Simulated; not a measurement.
# C2HF3O2: single points with varied inputs, part 2 of 2

Gaussian basis; the settings change from run to run. Earlier steps stand in the parts before.

### 6 HSE06/x2c-TZVPPall

Set apart from the defaults: charge +1, multiplicity 2, finite nuclei, a point charge of 2.00 e beside it, D4 dispersion.

File in.yaml:

```yaml
crystal:
  periodic: [false, false, false]
  atoms:
    - {symbol: O, position_ang: [1.712792, -0.317376, 0.222682]}
    - {symbol: C, position_ang: [0.522835, -0.357105, 0.207682]}
    - {symbol: O, position_ang: [-0.242429, -1.311405, 0.723553]}
    - {symbol: C, position_ang: [-0.359459, 0.734348, -0.438366]}
    - {symbol: F, position_ang: [0.394226, 1.690421, -0.948593]}
    - {symbol: F, position_ang: [-1.173108, 1.269724, 0.470766]}
    - {symbol: F, position_ang: [-1.103654, 0.210443, -1.411584]}
    - {symbol: H, position_ang: [0.340998, -1.976051, 1.117960]}
basis:
  gaussian: {orbitals: x2c-TZVPPall, nuclear_model: gaussian, point_charges: [{charge: 2.00, position_ang: [6.332, -0.666, -0.619]}]}
total_charge: 1
magnetization: {spin_polarized: true, initial_magnetization: 1}
hamiltonian: {xc: {name: HSE06}, dispersion: d4}
```

Command:

```console
> dft run in.yaml --threads 4 --pin off --events-out ev --progress --plain --max-ram 10444MiB
```

The log of the run:

```text
Functional definition: HSE06
  name "HSE06"
  cite "Heyd, Scuseria & Ernzerhof, J. Chem. Phys. 118, 8207 (2003) doi:10.1063/1.1564060"
  cite "Krukau, Vydrov, Izmaylov & Scuseria, J. Chem. Phys. 125, 224106 (2006) doi:10.1063/1.2404663"
  cite "Heyd & Scuseria, J. Chem. Phys. 120, 7274 (2004) doi:10.1063/1.1668634"
  cite "Ernzerhof & Perdew, J. Chem. Phys. 109, 3313 (1998) doi:10.1063/1.476928"
  cite "Perdew, Burke & Ernzerhof, Phys. Rev. Lett. 77, 3865 (1996) doi:10.1103/PhysRevLett.77.3865"
  parent pbe
  parameter a = 0.25
  parameter omega = 0.11/bohr
  # The whole range is PBE's own exchange, as in plane waves. The composition of these papers is wPBEh.
  exchange = pbe_x - a*pbe_x_sr(omega) + a*exact_x_sr(omega)
  correlation = pbe_c
1189 factors; their error is unknown
87 factors; integrals over basis functions are off by at most 2.3e-7 eV
mean field evaluation 1: about -14313.5226 eV, gradient 5.2e1 eV
mean field evaluation 2: about -14302.1742 eV, gradient 7.8e1 eV
mean field evaluation 4: about -14320.6261 eV, gradient 1.1e1 eV
mean field evaluation 8: about -14321.0366 eV, gradient 2.3e-1 eV
mean field evaluation 16: about -14321.0816 eV, gradient 2.4e-3 eV
mean field evaluation 32: about -14320.8548 eV, gradient 1.6e0 eV
mean field -14321.08163113 eV, -526.2900427662 hartree, gradient 4.9e-5 eV, S^2 0.756947; 2 other end points of the search recorded, 0 dependent functions left out
reference -14321.08165472 eV, -526.2900436333 hartree; 28, 27 occupied and 203, 204 virtual orbitals, 1189 factors
Total energy: -14321.18225515 eV, -526.2937406309 hartree
Relativity: scalar
```

Run time: 7 s. Hardware: 4 threads of Arm Neoverse V2, shared host; peak memory 0.77 GiB.

⟨S²⟩ 0.757.

### 7 wB97X/def2-TZVPP

Options: charge +1, multiplicity 2, restricted open-shell orbitals.

Edit in.yaml of step 6 so:

```diff
@@ -12,5 +12,5 @@
 basis:
-  gaussian: {orbitals: x2c-TZVPPall, nuclear_model: gaussian, point_charges: [{charge: 2.00, position_ang: [6.332, -0.666, -0.619]}]}
+  gaussian: {orbitals: def2-TZVPP}
 total_charge: 1
-magnetization: {spin_polarized: true, initial_magnetization: 1}
-hamiltonian: {xc: {name: HSE06}, dispersion: d4}
+magnetization: {spin_polarized: false, initial_magnetization: 1}
+hamiltonian: {xc: {name: wB97X}}
```

Launched as before.

The log of the run:

```text
Functional definition: wB97X
  name "wB97X"
  cite "Chai & Head-Gordon, J. Chem. Phys. 128, 084106 (2008) doi:10.1063/1.2834918"
  cite "Becke, J. Chem. Phys. 107, 8554 (1997) doi:10.1063/1.475007"
  parameter omega = 0.3/bohr
  parameter cx = 0.157706
  parameter cx1 = 0.726479
  parameter cx2 = 1.04760
  parameter cx3 = -5.70635
  parameter cx4 = 13.2794
  parameter css1 = -4.33879
  parameter css2 = 18.2308
  parameter css3 = -31.7430
  parameter css4 = 17.2901
  parameter cos1 = 2.37031
  parameter cos2 = -11.3995
  parameter cos3 = 6.58405
  parameter cos4 = -3.78132
  # The coefficients of nought are those of the uniform gas.
  exchange = spin_sum(e_x_unif_sr(omega)*poly(b97_u_x, 1 - cx, cx1, cx2, cx3, cx4)) + cx*exact_x_sr(omega)
      + exact_x_lr(omega)
  correlation = spin_sum(e_c_pw_same_spin*poly(b97_u_same, 1, css1, css2, css3, css4))
      + integral(e_c_pw_opposite_spin*poly(b97_u_opposite, 1, cos1, cos2, cos3, cos4))
1189 factors; their error is unknown
234 factors; integrals over basis functions are off by at most 5.6e-6 eV
mean field evaluation 1: about -14317.7782 eV, gradient 7.7e1 eV
mean field evaluation 2: about -14314.6213 eV, gradient 9.2e1 eV
mean field evaluation 4: about -14326.1066 eV, gradient 4.8e0 eV
mean field evaluation 8: about -14326.1786 eV, gradient 1.7e-1 eV
mean field evaluation 16: about -14326.1984 eV, gradient 8.1e-4 eV
mean field evaluation 32: about -14326.1984 eV, gradient 8.9e-5 eV
mean field -14326.19843175 eV, -526.4780817206 hartree, gradient 1.6e-5 eV, S^2 0.750000; 2 other end points of the search recorded, 0 dependent functions left out
reference -14326.19841301 eV, -526.4780810319 hartree; 28, 27 occupied and 203, 204 virtual orbitals, 1189 factors
Total energy: -14326.19841301 eV, -526.4780810319 hartree
```

Run time: 24 s. Hardware: 4 threads of Arm Neoverse V2, shared host; peak memory 1.2 GiB.

### 8 r2SCANh/def2-SVPD

Options: density fitting with cc-pVTZ-jkfit, D4 dispersion.

Edit in.yaml of step 7 so:

```diff
@@ -12,5 +12,3 @@
 basis:
-  gaussian: {orbitals: def2-TZVPP}
-total_charge: 1
-magnetization: {spin_polarized: false, initial_magnetization: 1}
-hamiltonian: {xc: {name: wB97X}}
+  gaussian: {orbitals: def2-SVPD, fitting: {mean_field: cc-pVTZ-jkfit}}
+hamiltonian: {xc: {name: r2SCANh}, dispersion: d4}
```

Same command.

The log of the run:

```text
Functional definition: r2SCANh
  name "r2SCANh"
  cite "Bursch, Neugebauer, Ehlert & Grimme, J. Chem. Phys. 156, 134105 (2022) doi:10.1063/5.0086040"
  cite "Furness, Kaplan, Ning, Perdew & Sun, J. Phys. Chem. Lett. 11, 8208 (2020) doi:10.1021/acs.jpclett.0c02405"
  cite "Furness, Kaplan, Ning, Perdew & Sun, J. Phys. Chem. Lett. 11, 9248 (2020) doi:10.1021/acs.jpclett.0c03077"
  parent r2scan
  parameter a = 0.1
  parameter k0 = 0.174
  parameter k1 = 0.065
  parameter a1 = 4.9479
  exchange = (1 - a)*r2scan_x(k0 = k0, k1 = k1, a1 = a1) + a*exact_x
  correlation = r2scan_c
583 factors; integrals over basis functions are off by at most 2.1e-1 eV
mean field evaluation 1: about -14311.3023 eV, gradient 6.5e1 eV
mean field evaluation 2: about -14297.8303 eV, gradient 1.1e2 eV
mean field evaluation 4: about -14317.7381 eV, gradient 6.8e0 eV
mean field evaluation 8: about -14317.8290 eV, gradient 2.8e-1 eV
mean field evaluation 16: about -14317.8291 eV, gradient 1.5e-5 eV
mean field -14317.82911624 eV, -526.1705150487 hartree, gradient 1.5e-5 eV, S^2 0.000000; 0 other end points of the search recorded, 0 dependent functions left out
reference -14317.82913133 eV, -526.1705156034 hartree; 28, 28 occupied and 135, 135 virtual orbitals, 583 factors
Total energy: -14317.86746239 eV, -526.1719242435 hartree
```

Wall time 2.5 s (4 threads of Arm Neoverse V2, shared host).

### 9 B97/ANO-RCC-VTZP

This run has charge -1, multiplicity 2.

Edit in.yaml of step 8 so:

```diff
@@ -12,3 +12,5 @@
 basis:
-  gaussian: {orbitals: def2-SVPD, fitting: {mean_field: cc-pVTZ-jkfit}}
-hamiltonian: {xc: {name: r2SCANh}, dispersion: d4}
+  gaussian: {orbitals: ANO-RCC-VTZP}
+total_charge: -1
+magnetization: {spin_polarized: true, initial_magnetization: 1}
+hamiltonian: {xc: {name: B97}}
```

The command is unchanged.

The log of the run:

```text
Functional definition: B97
  name "B97"
  cite "Becke, J. Chem. Phys. 107, 8554 (1997) doi:10.1063/1.475007"
  parameter cx = 0.1943
  parameter cx0 = 0.8094
  parameter cx1 = 0.5073
  parameter cx2 = 0.7481
  parameter css0 = 0.1737
  parameter css1 = 2.3487
  parameter css2 = -2.4868
  parameter cos0 = 0.9454
  parameter cos1 = 0.7471
  parameter cos2 = -4.5961
  exchange = spin_sum(e_x_unif_s*poly(b97_u_x, cx0, cx1, cx2)) + cx*exact_x
  correlation = spin_sum(e_c_pw_same_spin*poly(b97_u_same, css0, css1, css2))
      + integral(e_c_pw_opposite_spin*poly(b97_u_opposite, cos0, cos1, cos2))
1544 factors; their error is unknown
mean field evaluation 1: about -14341.9438 eV, gradient 3.9e1 eV
mean field evaluation 2: about -14328.1536 eV, gradient 7.5e1 eV
mean field evaluation 4: about -14347.0262 eV, gradient 7.0e0 eV
mean field evaluation 8: about -14347.1943 eV, gradient 1.8e-1 eV
mean field evaluation 16: about -14347.2238 eV, gradient 1.3e-2 eV
mean field evaluation 32: about -14347.2239 eV, gradient 6.5e-6 eV
mean field -14347.22385648 eV, -527.2507518281 hartree, gradient 6.5e-6 eV, S^2 0.750439; 3 other end points of the search recorded, 0 dependent functions left out
reference -14347.22391029 eV, -527.2507538054 hartree; 29, 28 occupied and 195, 196 virtual orbitals, 1544 factors
Total energy: -14347.22391029 eV, -527.2507538054 hartree
Relativity: scalar
```

It took 34 s on 4 threads of Arm Neoverse V2, shared host; peak memory 1.1 GiB.

⟨S²⟩ 0.750.

### 10 r2SCANh/STO-3G

Edit in.yaml of step 9 so:

```diff
@@ -12,5 +12,3 @@
 basis:
-  gaussian: {orbitals: ANO-RCC-VTZP}
-total_charge: -1
-magnetization: {spin_polarized: true, initial_magnetization: 1}
-hamiltonian: {xc: {name: B97}}
+  gaussian: {orbitals: STO-3G}
+hamiltonian: {xc: {name: r2SCANh}}
```

Same command.

The log of the run:

```text
Functional definition: r2SCANh
  name "r2SCANh"
  cite "Bursch, Neugebauer, Ehlert & Grimme, J. Chem. Phys. 156, 134105 (2022) doi:10.1063/5.0086040"
  cite "Furness, Kaplan, Ning, Perdew & Sun, J. Phys. Chem. Lett. 11, 8208 (2020) doi:10.1021/acs.jpclett.0c02405"
  cite "Furness, Kaplan, Ning, Perdew & Sun, J. Phys. Chem. Lett. 11, 9248 (2020) doi:10.1021/acs.jpclett.0c03077"
  parent r2scan
  parameter a = 0.1
  parameter k0 = 0.174
  parameter k1 = 0.065
  parameter a1 = 4.9479
  exchange = (1 - a)*r2scan_x(k0 = k0, k1 = k1, a1 = a1) + a*exact_x
  correlation = r2scan_c
535 factors; integrals over basis functions are off by at most 3.1e-5 eV
mean field evaluation 1: about -14123.5301 eV, gradient 4.1e1 eV
mean field evaluation 2: about -14110.6010 eV, gradient 8.7e1 eV
mean field evaluation 4: about -14128.1938 eV, gradient 4.5e0 eV
mean field evaluation 8: about -14128.1805 eV, gradient 5.0e-2 eV
mean field -14128.18049703 eV, -519.2010568413 hartree, gradient 8.7e-6 eV, S^2 0.000000; 0 other end points of the search recorded, 0 dependent functions left out
reference -14128.18049977 eV, -519.2010569420 hartree; 28, 28 occupied and 8, 8 virtual orbitals, 535 factors
Total energy: -14128.18049977 eV, -519.2010569420 hartree
```

Run time: 0.8 s. Hardware: 4 threads of Arm Neoverse V2, shared host.

### 11 The runs in one table

```csv
level,charge,multiplicity,geometry,functions,energy (eV),time
SVWN5/cc-pVTZ-DK,1,2,relaxed,224,-14241.582,2.9 s
wB97X-V/def2-SVPD,0,1,relaxed,163,-14320.697,8.5 s
B2GP-PLYP/def2-mTZVP,0,1,relaxed,146,-14326.813,17 s
revPBE0/aug-cc-pVDZ,0,1,relaxed,170,-14330.120,8.5 s
HSE06/x2c-TZVPPall,1,2,"relaxed, point charge",231,-14321.182,7 s
wB97X/def2-TZVPP,1,2,relaxed,231,-14326.198,24 s
r2SCANh/def2-SVPD,0,1,relaxed,163,-14317.867,2.5 s
B97/ANO-RCC-VTZP,-1,2,relaxed,224,-14347.224,34 s
r2SCANh/STO-3G,0,1,relaxed,36,-14128.180,0.8 s
```

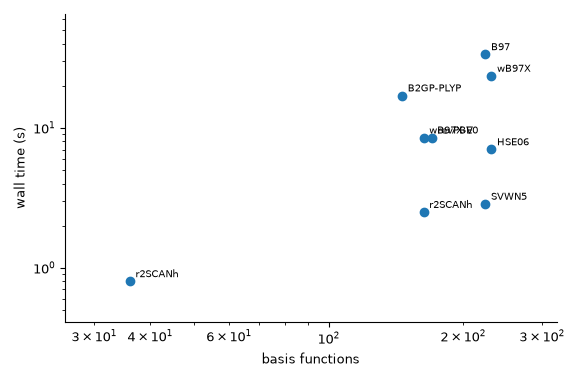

Wall time against the number of basis functions (shared host).

### 12 Results

This closing draws on all 2 parts.

| quantity | value |
| --- | --- |
| runs | 9 |
| quickest | r2SCANh/STO-3G, 0.8 s |
| slowest | B97/ANO-RCC-VTZP, 34 s |
| spread of total energies, same state and geometry | 201.9 eV |
| dipole, same state and geometry | 2.19 to 2.27 D |

What this shows: Run time spans a factor of 42, from r2SCANh/STO-3G to B97/ANO-RCC-VTZP. The jobs differ in tasks and options as well as level. The totals spread over 202 eV; they can't be compared across methods or bases. At the PBE0-D4/def2-TZVP geometry and in the same state, runs without warnings or point charges leave forces up to 0.92 eV/Å (revPBE0/aug-cc-pVDZ).
